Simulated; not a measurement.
# Preparing ZrBrN (Pmmn) as a host crystal, part 2 of 3

Before any defect goes in: ZrBrN (Pmmn) at rest, and how it screens a charge.

Plane-wave PAW DFT, PBEsol; relaxation of the host's cell and atoms (the session's first sound run).

So far. Step 3 (Dielectric tensors of the host): The principal values of the electronic dielectric tensor are 3.89, 6.01 and 6.82. The principal values of the static dielectric tensor are 4.58, 16.29 and 25.61.

## 4. Defect free supercell relaxed in its symmetry

This step: plane-wave PAW DFT, PBEsol; relaxation of the defect-free supercell in its symmetry.

System of this step: ZrBrN (Pmmn). It takes space group Pmmn (No. 59, orthorhombic). The conventional cell has a = 3.586 Å, b = 4.102 Å, c = 9.015 Å, α = 90.00°, β = 90.00°, γ = 90.00°. Zr has 4 N at 2.13 Å and 2 Br at 2.74 Å nearest. Nearest to Br lie 2 Zr at 2.74 Å. Nearest to N lie 4 Zr at 2.13 Å. Farther neighbours and most contacts between anions are not listed.

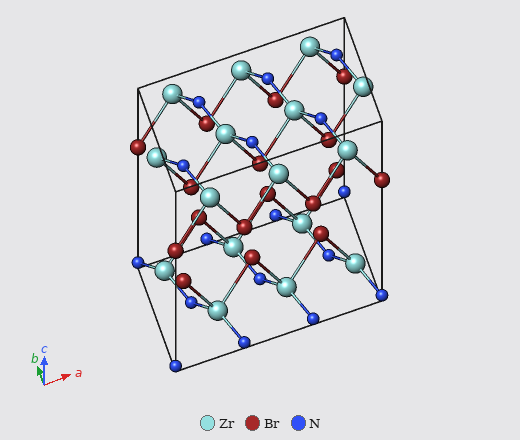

The cell of this step (zirconium light teal, bromine red, nitrogen blue). Bonds to atoms that aren't drawn are left out. Some periodic images of atoms are drawn too.

Contents of pristine.symmetric/input.yaml:

```yaml
crystal:
  lattice:
    - [10.7592779029, 0.0, 0.0]
    - [3.5864259676, 8.2047736472, 0.0]
    - [0.0, 0.0, 9.0151173924]
  atoms:
    - { symbol: Zr, position: [0.0833333333, 0.75, 0.0970203053] }
    - { symbol: Zr, position: [0.25, 0.25, 0.0970203053] }
    - { symbol: Zr, position: [0.0, 0.5, 0.9029796947] }
    - { symbol: Zr, position: [0.1666666667, 0.0, 0.9029796947] }
    - { symbol: Br, position: [0.0, 0.0, 0.6725332531] }
    - { symbol: Br, position: [0.1666666667, 0.5, 0.6725332531] }
    - { symbol: Br, position: [0.0833333333, 0.25, 0.3274667469] }
    - { symbol: Br, position: [0.25, 0.75, 0.3274667469] }
    - { symbol: "N", position: [0.0, 0.0, 0.0313968663] }
    - { symbol: "N", position: [0.1666666667, 0.5, 0.0313968663] }
    - { symbol: "N", position: [0.0833333333, 0.25, 0.9686031337] }
    - { symbol: "N", position: [0.25, 0.75, 0.9686031337] }
    - { symbol: Zr, position: [0.4166666667, 0.75, 0.0970203053] }
    - { symbol: Zr, position: [0.5833333333, 0.25, 0.0970203053] }
    - { symbol: Zr, position: [0.3333333333, 0.5, 0.9029796947] }
    - { symbol: Zr, position: [0.5, 0.0, 0.9029796947] }
    - { symbol: Br, position: [0.3333333333, 0.0, 0.6725332531] }
    - { symbol: Br, position: [0.5, 0.5, 0.6725332531] }
    - { symbol: Br, position: [0.4166666667, 0.25, 0.3274667469] }
    - { symbol: Br, position: [0.5833333333, 0.75, 0.3274667469] }
    - { symbol: "N", position: [0.3333333333, 0.0, 0.0313968663] }
    - { symbol: "N", position: [0.5, 0.5, 0.0313968663] }
    - { symbol: "N", position: [0.4166666667, 0.25, 0.9686031337] }
    - { symbol: "N", position: [0.5833333333, 0.75, 0.9686031337] }
    - { symbol: Zr, position: [0.75, 0.75, 0.0970203053] }
    - { symbol: Zr, position: [0.9166666667, 0.25, 0.0970203053] }
    - { symbol: Zr, position: [0.6666666667, 0.5, 0.9029796947] }
    - { symbol: Zr, position: [0.8333333333, 0.0, 0.9029796947] }
    - { symbol: Br, position: [0.6666666667, 0.0, 0.6725332531] }
    - { symbol: Br, position: [0.8333333333, 0.5, 0.6725332531] }
    - { symbol: Br, position: [0.75, 0.25, 0.3274667469] }
    - { symbol: Br, position: [0.9166666667, 0.75, 0.3274667469] }
    - { symbol: "N", position: [0.6666666667, 0.0, 0.0313968663] }
    - { symbol: "N", position: [0.8333333333, 0.5, 0.0313968663] }
    - { symbol: "N", position: [0.75, 0.25, 0.9686031337] }
    - { symbol: "N", position: [0.9166666667, 0.75, 0.9686031337] }
basis:
  ecutwfc: 420
  xc_grid: 2
hamiltonian:
  xc: pbesol
kpoints:
  mp_grid: { grid: [1, 1, 1] }
scf:
  occupations: { method: fermi_dirac, width: 0.01 }
  max_iter: 100
  lower_state_search: "off"
output:
  forces: true
relax:
  f_tol: 0.015
  max_steps: 60
  escape_saddle: false
checkpoint:
  write: "../pristine.symmetric.run"
  compress: false
  write_wavefunctions: false
  write_every: 100000
```

On the command line:

```sh
dft run input.yaml --threads 8 --pin off --max-ram 17899MiB --backend cpu --events-out ev --progress --plain --runs-dir out
```

Numbers of over 12 decimals in the logs are rounded to 6 here.

The program printed:

```text
[...]
Crystal: 36 atoms, lattice volume = 795.831 Å³
Basis set: ecut = 420 eV, 15533 PW (Γ), exchange–correlation on 144×120×128 points (8 copies of the dense FFT grid, shifted against one another)
Bands: 180, of which v1, the nominal top of the filled ones, is band 144 counted from 1 (143 counted from 0)
Symmetry: 24 space group operations
[...]
k-points: 1
[...]
SCF iter   1: F=—  HF=-86982.903672 eV  |F-HF|=—  |Δ(HF+E_count)|=         —  Δρ=7.44e-3  dr2=4.62e-1  ethr=1.77e-3  ⟨swp⟩=7.0  Hψ=759  notcnv=0  defer=11
[...]
SCF iter   6: F=-86982.817236 eV  HF=-86982.817236 eV  |F-HF|=1.47e-7  |Δ(HF+E_count)|=   1.99e-5  Δρ=1.62e-5  dr2=2.64e-6  ethr=1.95e-9  ⟨swp⟩=5.0  Hψ=666  notcnv=0
SCF 1 converged in 6 iterations: F = -86982.817236 eV  dr2 = 2.64e-6
[...]
relax step   1: F+E_penalty+E_count = -86982.81723619 eV  Δ(F+E_penalty+E_count) = +0.000e0 eV  max|allowed force component| = 1.970e-1 eV/Å  Δτ_max = 0.0000 Å  (6 SCF iters, dr2 threshold 5.63e-6 eV, accepted)
[...]
relax step   2: F+E_penalty+E_count = -86982.84701299 eV  Δ(F+E_penalty+E_count) = -2.978e-2 eV  max|allowed force component| = 1.936e-1 eV/Å  Δτ_max = 0.0265 Å  (6 SCF iters, dr2 threshold 2.43e-6 eV, accepted)
relax step   3: F+E_penalty+E_count = -86982.85841453 eV  Δ(F+E_penalty+E_count) = -1.140e-2 eV  max|allowed force component| = 4.515e-2 eV/Å  Δτ_max = 0.0092 Å  (5 SCF iters, dr2 threshold 2.34e-6 eV, accepted)
SCF iter   1: F=—  HF=-86982.858812 eV  |F-HF|=—  |Δ(HF+E_count)|=         —  Δρ=2.67e-4  dr2=5.77e-4  ethr=9.76e-7  ⟨swp⟩=2.0  Hψ=306  notcnv=0  defer=29
[...]
SCF iter   6: F=-86982.859551 eV  HF=-86982.859551 eV  |F-HF|=2.85e-9  |Δ(HF+E_count)|=   8.17e-8  Δρ=1.11e-6  dr2=1.26e-8  ethr=3.47e-11  ⟨swp⟩=4.0  Hψ=564  notcnv=0
SCF 4 converged in 6 iterations: F = -86982.859551 eV  dr2 = 1.26e-8
relax step   4: F+E_penalty+E_count = -86982.85955129 eV  Δ(F+E_penalty+E_count) = -1.137e-3 eV  max|allowed force component| = 1.096e-2 eV/Å  Δτ_max = 0.0024 Å  (6 SCF iters, accepted)
SCF converged after 6 iterations
Free energy (F): -86982.859551 eV
[...]
Internal energy: -86982.859551 eV  (E = F + TS)
E sigma→0 (E₀):  -86982.859551 eV
Fermi energy:    6.847864 eV
[...]
--- Forces (eV/Å), atoms counted from 1 ---
  atom   1  Zr     0.00000000     0.00000000    -0.00129259
  atom   2  Zr     0.00000000     0.00000000    -0.00129259
  atom   3  Zr    -0.00000000    -0.00000000     0.00129259
  atom   4  Zr    -0.00000000    -0.00000000     0.00129259
  atom   5  Br     0.00000000    -0.00000000    -0.00005823
  atom   6  Br    -0.00000000    -0.00000000    -0.00005823
  atom   7  Br    -0.00000000    -0.00000000     0.00005823
  atom   8  Br    -0.00000000    -0.00000000     0.00005823
  atom   9  N     -0.00000000     0.00000000    -0.01096404
  atom  10  N      0.00000000    -0.00000000    -0.01096404
  atom  11  N     -0.00000000    -0.00000000     0.01096404
  atom  12  N     -0.00000000    -0.00000000     0.01096404
  atom  13  Zr     0.00000000     0.00000000    -0.00129259
  atom  14  Zr     0.00000000     0.00000000    -0.00129259
  atom  15  Zr    -0.00000000    -0.00000000     0.00129259
  atom  16  Zr    -0.00000000    -0.00000000     0.00129259
  atom  17  Br    -0.00000000     0.00000000    -0.00005823
  atom  18  Br    -0.00000000    -0.00000000    -0.00005823
  atom  19  Br    -0.00000000     0.00000000     0.00005823
  atom  20  Br     0.00000000    -0.00000000     0.00005823
  atom  21  N     -0.00000000     0.00000000    -0.01096404
  atom  22  N     -0.00000000     0.00000000    -0.01096404
  atom  23  N     -0.00000000    -0.00000000     0.01096404
  atom  24  N      0.00000000    -0.00000000     0.01096404
  atom  25  Zr     0.00000000     0.00000000    -0.00129259
  atom  26  Zr     0.00000000    -0.00000000    -0.00129259
  atom  27  Zr     0.00000000     0.00000000     0.00129259
  atom  28  Zr     0.00000000    -0.00000000     0.00129259
  atom  29  Br     0.00000000    -0.00000000    -0.00005823
  atom  30  Br     0.00000000    -0.00000000    -0.00005823
  atom  31  Br     0.00000000    -0.00000000     0.00005823
  atom  32  Br     0.00000000     0.00000000     0.00005823
  atom  33  N      0.00000000     0.00000000    -0.01096404
  atom  34  N     -0.00000000     0.00000000    -0.01096404
  atom  35  N      0.00000000    -0.00000000     0.01096404
  atom  36  N     -0.00000000    -0.00000000     0.01096404
  max |Σ_I F_I| component: 6.94e-18 eV/Å
--- Relaxed structure (4 steps of the walk, 4 accepted, 0 SCFs on fresh bases) ---
  F+E_penalty+E_count = -86982.85955129 eV   max|allowed force component| = 1.096e-2 eV/Å
  atoms:
    - { symbol: Zr, position: [0.083333, 0.750000, 0.098259] }
    - { symbol: Zr, position: [0.25, 0.250000, 0.098259] }
    - { symbol: Zr, position: [0.0, 0.500000, 0.901741] }
    - { symbol: Zr, position: [0.166667, 0, 0.901741] }
    - { symbol: Br, position: [0, 0, 0.670682] }
    - { symbol: Br, position: [0.166667, 0.500000, 0.670682] }
    - { symbol: Br, position: [0.083333, 0.250000, 0.329318] }
    - { symbol: Br, position: [0.250000, 0.750000, 0.329318] }
    - { symbol: N, position: [0, 0, 0.028706] }
    - { symbol: N, position: [0.166667, 0.500000, 0.028706] }
    - { symbol: N, position: [0.083333, 0.250000, 0.971294] }
    - { symbol: N, position: [0.250000, 0.750000, 0.971294] }
    - { symbol: Zr, position: [0.416667, 0.750000, 0.098259] }
    - { symbol: Zr, position: [0.583333, 0.250000, 0.098259] }
    - { symbol: Zr, position: [0.333333, 0.500000, 0.901741] }
    - { symbol: Zr, position: [0.5, 0, 0.901741] }
    - { symbol: Br, position: [0.333333, 0, 0.670682] }
    - { symbol: Br, position: [0.5, 0.500000, 0.670682] }
    - { symbol: Br, position: [0.416667, 0.250000, 0.329318] }
    - { symbol: Br, position: [0.583333, 0.750000, 0.329318] }
    - { symbol: N, position: [0.333333, 0, 0.028706] }
    - { symbol: N, position: [0.5, 0.500000, 0.028706] }
    - { symbol: N, position: [0.416667, 0.250000, 0.971294] }
    - { symbol: N, position: [0.583333, 0.750000, 0.971294] }
    - { symbol: Zr, position: [0.750000, 0.750000, 0.098259] }
    - { symbol: Zr, position: [0.916667, 0.250000, 0.098259] }
    - { symbol: Zr, position: [0.666667, 0.500000, 0.901741] }
    - { symbol: Zr, position: [0.833333, 0, 0.901741] }
    - { symbol: Br, position: [0.666667, 0, 0.670682] }
    - { symbol: Br, position: [0.833333, 0.500000, 0.670682] }
    - { symbol: Br, position: [0.750000, 0.250000, 0.329318] }
    - { symbol: Br, position: [0.916667, 0.750000, 0.329318] }
    - { symbol: N, position: [0.666667, 0, 0.028706] }
    - { symbol: N, position: [0.833333, 0.500000, 0.028706] }
    - { symbol: N, position: [0.750000, 0.250000, 0.971294] }
    - { symbol: N, position: [0.916667, 0.750000, 0.971294] }
```

The job ended after 5.8 s (8 threads of Arm Neoverse V1, shared host; peak memory 0.84 GiB; 37 s of CPU time).

The steps of the relaxation:

```csv
step,energy less that of the first step (eV),largest force component (eV/Å)
1,0.0000,0.1970
2,-0.0298,0.1936
3,-0.0412,0.0452
4,-0.0423,0.0110
```

Forces are held to the 24 operations that the run works with; a distortion that breaks them can't arise in this run.

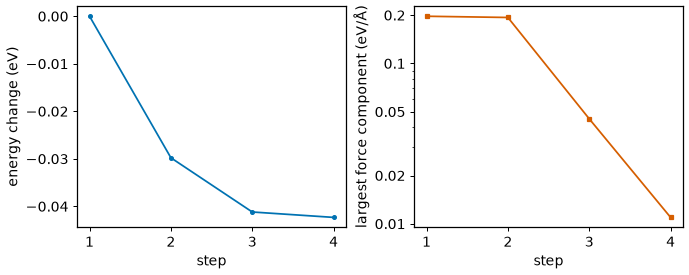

Energy and largest force along the relaxation.

The atoms that moved most (Å):

```csv
atom,dx,dy,dz,length
N11,0.000,0.000,0.024,0.024
N12,0.000,0.000,0.024,0.024
N24,0.000,0.000,0.024,0.024
N23,0.000,0.000,0.024,0.024
N35,0.000,0.000,0.024,0.024
N36,0.000,0.000,0.024,0.024
N10,0.000,0.000,-0.024,0.024
N21,0.000,0.000,-0.024,0.024
```

The relaxed structure:

```xyz
36
Lattice="10.7593 0.0000 0.0000 3.5864 8.2048 0.0000 0.0000 0.0000 9.0151" Properties=species:S:1:pos:R:3 pbc="T T T"
Zr    3.5864    6.1536    0.8858
Zr    3.5864    2.0512    0.8858
Zr    1.7932    4.1024    8.1293
Zr    1.7932    0.0000    8.1293
Br    0.0000    0.0000    6.0463
Br    3.5864    4.1024    6.0463
Br    1.7932    2.0512    2.9688
Br    5.3796    6.1536    2.9688
N     0.0000    0.0000    0.2588
N     3.5864    4.1024    0.2588
N     1.7932    2.0512    8.7563
N     5.3796    6.1536    8.7563
Zr    7.1729    6.1536    0.8858
Zr    7.1729    2.0512    0.8858
Zr    5.3796    4.1024    8.1293
Zr    5.3796    0.0000    8.1293
Br    3.5864    0.0000    6.0463
Br    7.1729    4.1024    6.0463
Br    5.3796    2.0512    2.9688
Br    8.9661    6.1536    2.9688
N     3.5864    0.0000    0.2588
N     7.1729    4.1024    0.2588
N     5.3796    2.0512    8.7563
N     8.9661    6.1536    8.7563
Zr   10.7593    6.1536    0.8858
Zr   10.7593    2.0512    0.8858
Zr    8.9661    4.1024    8.1293
Zr    8.9661    0.0000    8.1293
Br    7.1729    0.0000    6.0463
Br   10.7593    4.1024    6.0463
Br    8.9661    2.0512    2.9688
Br   12.5525    6.1536    2.9688
N     7.1729    0.0000    0.2588
N    10.7593    4.1024    0.2588
N     8.9661    2.0512    8.7563
N    12.5525    6.1536    8.7563
```

The relaxation ends 1.2 meV an atom lower, with a largest force component of 0.011 eV/Å.

[end of part 2 of 3]

[Logs are printed without paths, hosts, clocks, repeated set-up lines and the standing remarks that a program may print on its own settings, such as how far it seeks lower states.]

[Hosts, paths, dates, database ids (printed as entryN), source tags and the programs' standing remarks are cut or masked in the printed files.]

[Runs of the host that timed out are not shown.]

[For some hosts the program warned that the k-mesh of the response run may be too coarse for force constants and the static dielectric constant; such warnings are not always shown.]

[The program warned that the k-mesh of a response run behind this text may be too coarse: force constants, and the static dielectric constant and all else formed from them, are not shown converged.]
